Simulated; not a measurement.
# SrBi₂O₆: what Al Kα photoemission sees of the valence band

SrBi₂O₆ in the trigonal space group P3̄1m, with a = 5.541 Å and c = 5.340 Å. Computed with PBE (a plane-wave cutoff of 420 eV and 6 × 6 × 4 k-points); the density of states was taken on 12 × 12 × 8 k-points. Each shell's density of states is weighted with its atomic cross section and its angular factor (unpolarised light, analyser at 90°) and broadened (Gaussian of 0.2 eV, Lorentzian of 0.1 eV growing by 0.05 eV per eV of depth).

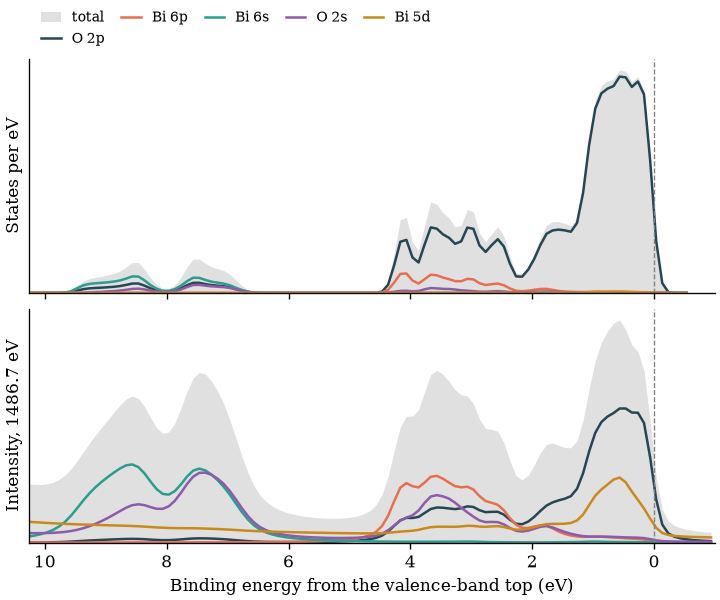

Of the filled states in the plot 83 % are O 2p, but they give 29 % of the intensity that these states yield at 1486.7 eV, since their cross section per electron is small. In the plot the spectrum peaks at 0.6 eV (O 2p, 60 %), 1.7 eV (a mix, O 2p first with 40 %), 3.6 eV (a mix, Bi 6p first with 39 %), 7.5 eV (a mix, Bi 6s first with 43 %) and 8.6 eV (Bi 6s, 53 %). Other strong lines lie outside the plot: Sr 4p at 13.5 eV, O 2s at 15.3 eV and Bi 5d at 21.4 eV. Measured levels of such inner shells lie deeper. Spin–orbit coupling, left out here, splits the Bi 5d line. With the lifetime broadening chosen here, their tails reach into the plot and count in the shares.

Measured spectra hold satellites and a background too, and their peaks are shifted by self-energy effects. Spin–orbit coupling is left out. It splits the 6p states of Bi by over 1 eV, so the real states there look different. The Bi 5d level splits in two as well.

Cost of the run (SCF, bands and DOS, PBE, SrBi2O6, 9 atoms, k-mesh 6×6×4, cutoff 420 eV, dense mesh 12×12×8): 14 s of wall time on 4 threads of AMD EPYC 9R14 (Zen 4), shared host.
